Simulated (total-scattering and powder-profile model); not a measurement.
# Reading crystallite size from peak widths: AgSbO₃

AgSbO₃, trigonal, space group R3̄ (No. 148), a = 5.342 Å and c = 16.706 Å (computed by DFT). The lines were simulated for Cu Kα₁ and Kα₂ radiation with everything equal but the crystallites: large ones, ones of 8 nm and 5 nm, and ones with a microstrain of 0.2 %. The left panel shows the shape that the simulation gives one line, without its neighbours; the right one shows the widths of all lines. All widths are those of the Kα₁ line alone; the Kα₂ line beside it widens the peak that is measured.

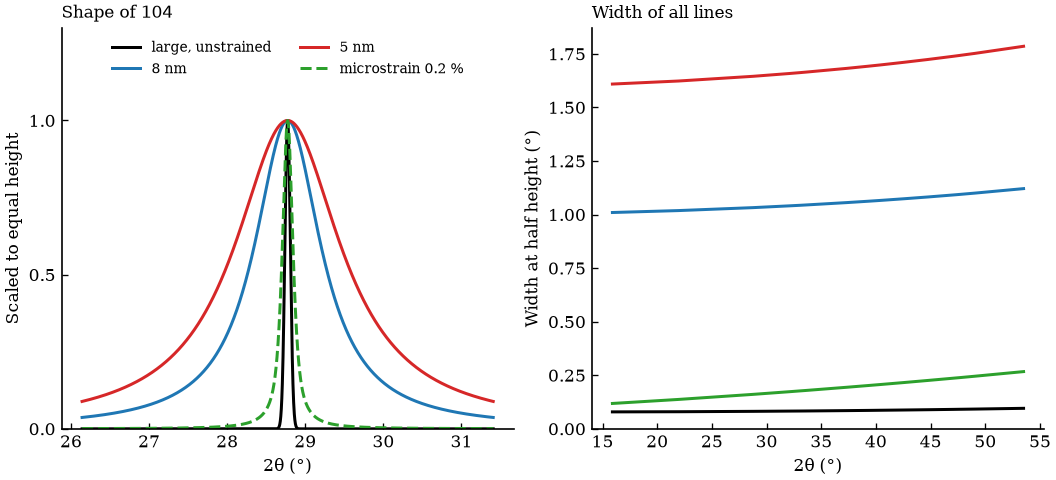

(104) at 28.8° is 0.082° wide for large, unstrained crystallites, which is the instrument's share, and 1.645° for crystallites of 5 nm. Scherrer's formula D = 0.9λ/(β cos θ), with the difference of 1.564° as β, gives 5.2 nm, close to the 5 nm put in. Microstrain, a spread of the lattice constants, broadens lines by 4ε tan θ and so acts most at high angles (0.118° to 0.267° wide over this range at 0.2 %), while the size broadens them by 1/cos θ, nearly evenly at low angles. That difference tells the two apart.
